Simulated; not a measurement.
# Formation energy and levels of the substitutional impurity P_Al in Al2O3 (R-3c)

Wanted: the transition levels of a substitutional impurity in Al2O3 (R-3c), from a cell of 80 host atoms with 1 Al taken out and 1 P put in.

Program: an electronic-structure code. Level of theory: place-levels on PBEsol runs: charge-transition levels and formation energies with image-charge correction and potential alignment at the atomic sites; PAW set soft_1. Results are calculated unless marked as measured.

The experiments to compare with:

“Multi-petahertz electron interference in Cr:Al2O3 solid-state material” (2018, pmc:5906618) quotes from earlier work for Al2O3, alpha (corundum) (high-purity reference sample): band gap (optical band gap of host from absorption) 8.7 eV [literature value quoted for a high-purity sample; optical absorption edge, temperature …].

### Step 1. The structure

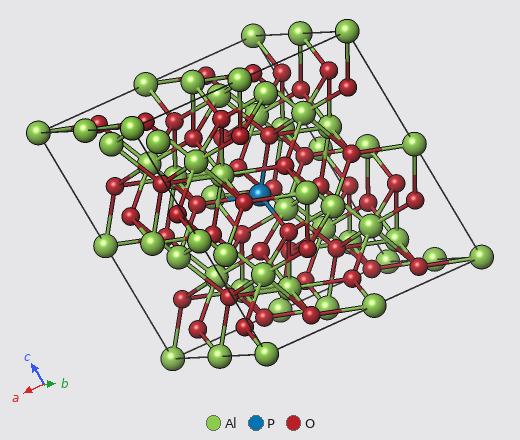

The starting structure, seen slightly off an axis (aluminium green, phosphorus blue, oxygen red). Bonds to atoms that aren't drawn are left out. Some periodic images of atoms are drawn too.

The cell holds 80 atoms: 31 Al, 1 P and 48 O. Cell: a = 10.278 Å, b = 10.278 Å, c = 10.278 Å, α = 55.3°, β = 55.3°, γ = 55.3°. It derives from Al2O3 (space group R-3c). Nearest the centre at fractional (0.426, 0.426, 0.426): P2 at 0.00 Å, O49 at 1.86 Å, O20 at 1.86 Å, O26 at 1.86 Å, O47 at 1.97 Å, O25 at 1.97 Å, O18 at 1.97 Å, Al1 at 2.66 Å.

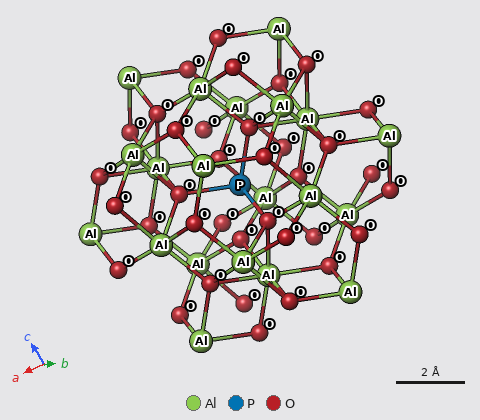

The atoms within 5 Å of the centre.

As a file:

```xyz
80
Lattice="4.7733 2.7559 8.6752 -4.7733 2.7559 8.6752 0.0000 -5.5117 8.6752" Properties=species:S:1:pos:R:3 pbc="T T T"
Al    0.0000    0.0000    8.4317
P     0.0000    0.0000   11.0876
Al    0.0000    0.0000    1.9253
Al    0.0000    0.0000    4.5811
O     0.9268   -1.3779    5.4220
O     1.6567    0.1137    7.5908
O    -1.6567   -0.1137    5.4220
O     0.7299    1.4916    5.4220
O    -0.7299   -1.4916    7.5908
O    -0.9268    1.3779    7.5908
Al    0.0000   -2.7559   12.7694
Al    0.0000   -2.7559   15.4252
Al    0.0000   -2.7559    6.2629
Al    0.0000   -2.7559    8.9188
O     0.9268   -4.1338    9.7597
O     1.6567   -2.6422   11.9285
O    -1.6567   -2.8696    9.7597
O     0.7299   -1.2642    9.7597
O    -0.7299   -4.2475   11.9285
O    -0.9268   -1.3779   11.9285
Al   -2.3867    1.3779   12.7694
Al   -2.3867    1.3779   15.4252
Al   -2.3867    1.3779    6.2629
Al   -2.3867    1.3779    8.9188
O    -1.4598    0.0000    9.7597
O    -0.7299    1.4916   11.9285
O    -4.0434    1.2642    9.7597
O    -1.6567    2.8696    9.7597
O    -3.1166   -0.1137   11.9285
O    -3.3135    2.7559   11.9285
Al   -2.3867   -1.3779   17.1070
Al   -2.3867   -1.3779   19.7628
Al   -2.3867   -1.3779   10.6005
Al   -2.3867   -1.3779   13.2564
O    -1.4598   -2.7559   14.0973
O    -0.7299   -1.2642   16.2661
O    -4.0434   -1.4916   14.0973
O    -1.6567    0.1137   14.0973
O    -3.1166   -2.8696   16.2661
O    -3.3135    0.0000   16.2661
Al    2.3867    1.3779   12.7694
Al    2.3867    1.3779   15.4252
Al    2.3867    1.3779    6.2629
Al    2.3867    1.3779    8.9188
O     3.3135    0.0000    9.7597
O     4.0434    1.4916   11.9285
O     0.7299    1.2642    9.7597
O     3.1166    2.8696    9.7597
O     1.6567   -0.1137   11.9285
O     1.4598    2.7559   11.9285
Al    2.3867   -1.3779   17.1070
Al    2.3867   -1.3779   19.7628
Al    2.3867   -1.3779   10.6005
Al    2.3867   -1.3779   13.2564
O     3.3135   -2.7559   14.0973
O     4.0434   -1.2642   16.2661
O     0.7299   -1.4916   14.0973
O     3.1166    0.1137   14.0973
O     1.6567   -2.8696   16.2661
O     1.4598    0.0000   16.2661
Al    0.0000    2.7559   17.1070
Al    0.0000    2.7559   19.7628
Al    0.0000    2.7559   10.6005
Al    0.0000    2.7559   13.2564
O     0.9268    1.3779   14.0973
O     1.6567    2.8696   16.2661
O    -1.6567    2.6422   14.0973
O     0.7299    4.2475   14.0973
O    -0.7299    1.2642   16.2661
O    -0.9268    4.1338   16.2661
Al    0.0000    0.0000   21.4446
Al    0.0000    0.0000   24.1004
Al    0.0000    0.0000   14.9382
Al    0.0000    0.0000   17.5940
O     0.9268   -1.3779   18.4349
O     1.6567    0.1137   20.6037
O    -1.6567   -0.1137   18.4349
O     0.7299    1.4916   18.4349
O    -0.7299   -1.4916   20.6037
O    -0.9268    1.3779   20.6037
```

The host's dielectric constants go in as inputs: (3.29, 3.29, 3.26) for the electrons alone, (9.66, 9.66, 11.75) with the ions, from a response run on this crystal (DFPT, PBEsol) at that run's own cell.

The cell's shortest repeat is 9.5 Å.

### Step 2. The runs of each charge state

Levels follow from differences of total energies between charge states, each relaxed by itself.

Random displacements of about 0.05 Å break the site symmetry at the start, so that the relaxation can reach a distorted minimum if there is one. Forces are taken at one point at (¼, ¼, ¼). The cell holds 1 electron more than the neutral one, with a uniform background that keeps it neutral on the whole. The electron count is odd, so at least one spin is unpaired; this run locks the moment at 1 μB.

The sampling was tested on the host first: at the k-points planned (1x1x1 shifted 0.25 0.25 0.25) its energy lies 0.004 eV an atom from the dense-mesh value, under the bound of 0.02 eV set for this test; that bounds the host's error, not the defect's.

One state's input; the others differ in charge, spin, start and seed, and in occupations where the table says so.

Contents of qm1_M1.relax/input.yaml:

```yaml
crystal:
  lattice:
    - [2.38665266, 1.37793456, 4.33762254]
    - [-2.38665266, 1.37793456, 4.33762254]
    - [0.0, -2.75586912, 4.33762254]
  atoms:
    - { symbol: Al, position: [0.6479532, 0.6479532, 0.6479532] }
    - { symbol: Al, position: [0.8520468, 0.8520468, 0.8520468] }
    - { symbol: Al, position: [0.1479532, 0.1479532, 0.1479532] }
    - { symbol: Al, position: [0.3520468, 0.3520468, 0.3520468] }
    - { symbol: O, position: [0.44416831, 0.05583169, 0.75] }
    - { symbol: O, position: [0.94416831, 0.25, 0.55583169] }
    - { symbol: O, position: [0.05583169, 0.75, 0.44416831] }
    - { symbol: O, position: [0.75, 0.44416831, 0.05583169] }
    - { symbol: O, position: [0.25, 0.55583169, 0.94416831] }
    - { symbol: O, position: [0.55583169, 0.94416831, 0.25] }
  supercell: [2, 2, 2]
  defects: [{ substitution: { at: 1, symbol: P } }]
total_charge: -1
basis:
  ecutwfc: 420
  xc_grid: 2
hamiltonian:
  xc: pbesol
  pseudopotentials: { kind: paw, paw: { folder: soft_1 }, xc_functional: pbe }
kpoints:
  mp_grid: { grid: [1, 1, 1], shift: [0.25, 0.25, 0.25] }
magnetization:
  spin_polarized: true
  initial_magnetization: 1
  spin_locking: { lock_magnetization: hard }
scf:
  occupations: { method: fixed }
  max_iter: 80
output:
  forces: true
  charged_corrections: { epsilon: [3.29, 3.29, 3.26], static_epsilon: [9.66, 9.66, 11.75] }
relax:
  f_tol: 0.02
  max_steps: 80
  random_displacement: { amplitude: 0.05, seed: 5970 }
checkpoint:
  write: "../qm1_M1.relax.run"
  compress: false
  write_wavefunctions: true
  write_every: 100000
```

On the command line:

```bash
$ dft run input.yaml --threads 4 --pin off --max-ram 7536MiB --backend cpu --events-out ev --progress --plain --runs-dir out
```

The relaxed structure is kept and the sampling changed to a 2×2×2 shifted mesh.

The run of this state that the levels use, under PBEsol:

Contents of qm1_M1.point/input.yaml:

```yaml
crystal:
  checkpoint: "../qm1_M1.relax.run"
  host: checkpoint
total_charge: -1
basis:
  ecutwfc: 420
  xc_grid: 2
hamiltonian:
  xc: pbesol
  pseudopotentials: { kind: paw, paw: { folder: soft_1 }, xc_functional: pbe }
kpoints:
  mp_grid: { grid: [2, 2, 2], shift: [0.5, 0.5, 0.5] }
magnetization:
  spin_polarized: true
  initial_magnetization: 1
  spin_locking: { lock_magnetization: hard }
scf:
  occupations: { method: fermi_dirac, width: 0.01 }
  max_iter: 80
output:
  forces: true
  eigenvalues: true
  charged_corrections:
    epsilon: [3.29, 3.29, 3.26]
    static_epsilon: [9.66, 9.66, 11.75]
    defect_position: [0.426023, 0.426023, 0.426023]
  eigenstates: { localisation: true }
  populations: true
  efg: {}
checkpoint:
  read: "../qm1_M1.relax.run"
  write: "../qm1_M1.point.run"
  compress: false
  write_wavefunctions: false
  write_every: 100000
```

Relaxations under PBEsol at one point at (¼, ¼, ¼); times on 4 threads of Arm Neoverse V1, shared host:

```csv
charge,moment (μB),occupations,outcome,steps,largest displacement against the far atoms (Å),time
−1,1,fixed,converged,10,0.64,2.8 min
0,0,fixed,converged,10,0.26,81 s
+1,1,fixed,converged,13,0.16,3.2 min
+2,0,fixed,converged,6,0.22,51 s
```

Single points under PBEsol at a 2×2×2 shifted mesh; times on 4 threads of Arm Neoverse V1, shared host:

```csv
charge,moment (μB),occupations,outcome,time
−1,1,fermi-dirac,converged,2.2 min
0,0,fermi-dirac,converged,69 s
+1,1,fermi-dirac,converged,77 s
+2,0,fermi-dirac,converged,36 s
```

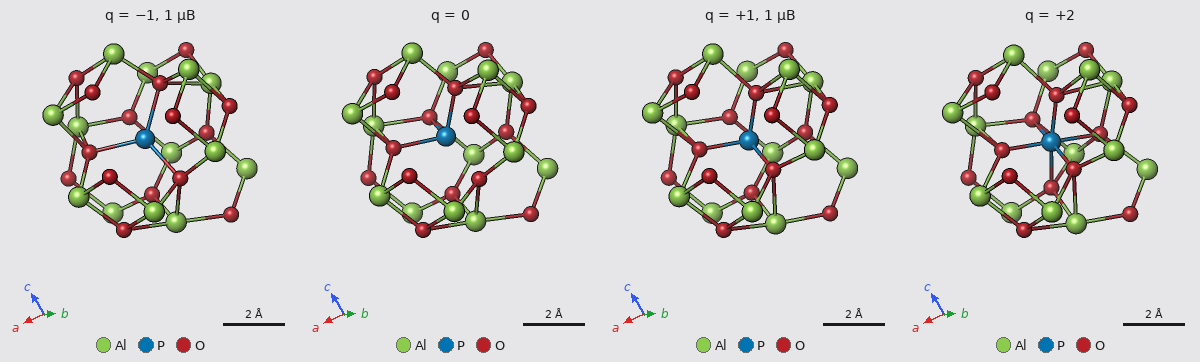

The structures near the centre after relaxation with PBEsol, by charge.

Distances (Å) from P2 to the nearest atoms after relaxation with PBEsol:

```csv
charge,moment (μB),1.,2.,3.,4.,5.,6.
−1,1,O 1.90,O 1.90,O 1.91,O 2.60,O 2.60,O 2.60
0,0,O 1.74,O 1.80,O 1.87,O 2.26,O 2.27,O 2.29
+1,1,O 1.67,O 1.67,O 1.67,O 2.18,O 2.18,O 2.18
+2,0,O 1.69,O 1.69,O 1.69,O 1.81,O 1.81,O 1.81
```

### Step 3. place-levels, PBEsol

A charged cell interacts with its images and the background, and its potential has another zero than the host's. place-levels removes the first by a point-charge model, screened by the static dielectric constant since the ions have relaxed around the charge, and the second by comparing potentials at atoms far from the defect.

The host is a run of the defect-free crystal in the same cutoffs, grids and k-points, so that basis and sampling errors cancel in part in the differences. The host is run in a cell of 10 atoms on a matching mesh. Its band edges are searched through the zone by a band path, so the gap is smaller than, or equal to, that on the mesh. Chemical potentials are energies per atom of Al (fcc) and P (black phosphorus), run with the same functional and cutoff.

Contents of levels.point.yaml:

```yaml
host:
  run: host.point.run
states: [qm1_M1.point.run, q0.point.run, qp1_M1.point.run, qp2.point.run]
geometry_from:
  qm1_M1.point.run: qm1_M1.relax.run
  q0.point.run: q0.relax.run
  qp1_M1.point.run: qp1_M1.relax.run
  qp2.point.run: qp2.relax.run
  host.point.run: host.relax.run
chemical_potentials:
  Al:
    energy: -524.554572
    dataset: <sha256 of the dataset>
  P:
    energy: -740.035429
    dataset: "<sha256 of the dataset>"
epsilon: [3.29, 3.29, 3.26]
static_epsilon: [9.66, 9.66, 11.75]
vertical:
  - { from: qm1_M1.point.run, to: qm1_M1.point_neutral.run }
  - { from: qp1_M1.point.run, to: qp1_M1.point_neutral.run }
  - { from: qp2.point.run, to: qp2.point_neutral.run }
```

On the command line:

```bash
$ dft place-levels levels.point.yaml -- --threads 4 --pin off --max-ram 7536MiB
```

Numbers of over 12 decimals in the logs are rounded to 6 here.

The program printed:

```text
[... repeated set-up lines and file paths are left out, and long positions are rounded to six places ...]
(+2/+1) 3.793 eV above the valence edge, 2.245 eV under the conduction edge; not on the lower envelope
(+1/0) 3.170 eV above the valence edge, 2.868 eV under the conduction edge; not on the lower envelope
(0/-1) 4.978 eV above the valence edge, 1.061 eV under the conduction edge
(+2/0) 3.482 eV above the valence edge, 2.557 eV under the conduction edge: charges between them are lowest nowhere
formation energy of charge +2: +0.024 eV with the Fermi level at the valence edge
formation energy of charge +1: +3.818 eV with the Fermi level at the valence edge
formation energy of charge 0: +6.988 eV with the Fermi level at the valence edge
formation energy of charge -1: +11.965 eV with the Fermi level at the valence edge
vertical -1 to 0: no energy, since no alignment is typed
  the change from vertical[0].from (qm1_M1.point.run) to vertical[0].to (qm1_M1.point_neutral.run): by its potential at epsilon [3.29, 3.29, 3.26] it stands at 0.451 0.451 0.451, with an rms radius of about 1.6 Å (0.9 0.9 0.9 Å across the planes of the cell's [...]
vertical +1 to 0: no energy, since no alignment is typed
  the change from vertical[1].from (qp1_M1.point.run) to vertical[1].to (qp1_M1.point_neutral.run): by its potential at epsilon [3.29, 3.29, 3.26] it stands at 0.417 0.418 0.417, with an rms radius of about 2.0 Å (1.1 1.1 1.1 Å across the planes of the cell's [...]
vertical +2 to 0: no energy, since no alignment is typed
  the change from vertical[2].from (qp2.point.run) to vertical[2].to (qp2.point_neutral.run): by its potential at epsilon [3.29, 3.29, 3.26] it stands at 0.419 0.418 0.419, with an rms radius of about 3.3 Å (1.9 1.9 1.9 Å across the planes of the cell's [...]
  edges by pbesol, gap 6.038 eV; the host is sampled to repeats of 19.09 Å
  the defect's cells are sampled to repeats of 19.09 Å, like sampling
  charge +2: -44061.6303 eV with its correction of +0.973 eV, at epsilon [9.66, 9.66, 11.75], aligned at sites: +0.0289 eV, mean over 29 atomic sites at or beyond 4.77 Å from the defect at [0.4260, 0.4260, 0.4260], with +0.000000 for the charge's moments and [...]
  charge +1: -44050.3319 eV with its correction of +0.263 eV, at epsilon [9.66, 9.66, 11.75], aligned at sites: +0.0338 eV, mean over 29 atomic sites at or beyond 4.77 Å from the defect at [0.4260, 0.4260, 0.4260], with +0.001220 for the charge's moments and [...]
  charge 0: +0.000 eV for its dipole among its images, +0.000 omitted
  charge -1: -44027.1735 eV with its correction of +0.183 eV, at epsilon [9.66, 9.66, 11.75], aligned at sites: +0.0460 eV, mean over 29 atomic sites at or beyond 4.77 Å from the defect at [0.4260, 0.4260, 0.4260], with +0.000000 for the charge's moments and [...]
  of states[3] (qp2.point.run): it parts from the run at its places by a charge that spreads by about 1.9 Å along one vector (1.4 Å or more is wide), by its potential at epsilon [3.29, 3.29, 3.26], taken for that of held ions (one typed too small widens it), [...]
  of states[2] (qp1_M1.point.run): the far atoms show a dipole or second moment of the defect's charge, for which the correction takes or leaves out 0.111 eV: further moments aren't read, and the relaxed atoms' own pattern can pass for one, so compare a [...]
  of states[1] (q0.point.run): its displacements don't fall off away from the defect: farther atoms stand 0.016 Å off the host's places. [...]
  of states[0] (qm1_M1.point.run): its alignment with the host at atomic sites is doubtful: the mean over the far sites moves by -0.0693 eV from their farther parts to their nearer, more than 0.05 eV. [...]
  of vertical[0].from (qm1_M1.point.run): its displacements don't fall off away from the defect: farther atoms stand 0.013 Å off the host's places. [...]
  of vertical[0].to (qm1_M1.point_neutral.run): its displacements don't fall off away from the defect: farther atoms stand 0.013 Å off the host's places. [...]
  of vertical[2].from (qp2.point.run): its displacements don't fall off away from the defect: farther atoms stand 0.015 Å off the host's places. [...]
  of vertical[2].to (qp2.point_neutral.run): its displacements don't fall off away from the defect: farther atoms stand 0.015 Å off the host's places. [...]
```

Elapsed: 0.52 s, on 4 threads of Arm Neoverse V1, shared host.

(Part 1 of 2 ends here.)

[Logs are printed without paths, hosts, clocks, repeated set-up lines and the standing remarks that a program may print on its own settings, such as how far it seeks lower states.]

[Hosts, paths, dates, database ids (printed as entryN), source tags and the programs' standing remarks are cut or masked in the printed files.]

[Where a table of states has a column of steps, it counts the stored structures, which are thinned; the runs took as many ionic steps or more.]

[A defect's name tells the site on which it was built; relaxed atoms can leave that site.]

[For some hosts the program warned that the k-mesh of the response run may be too coarse for force constants and the static dielectric constant; such warnings are not shown here.]
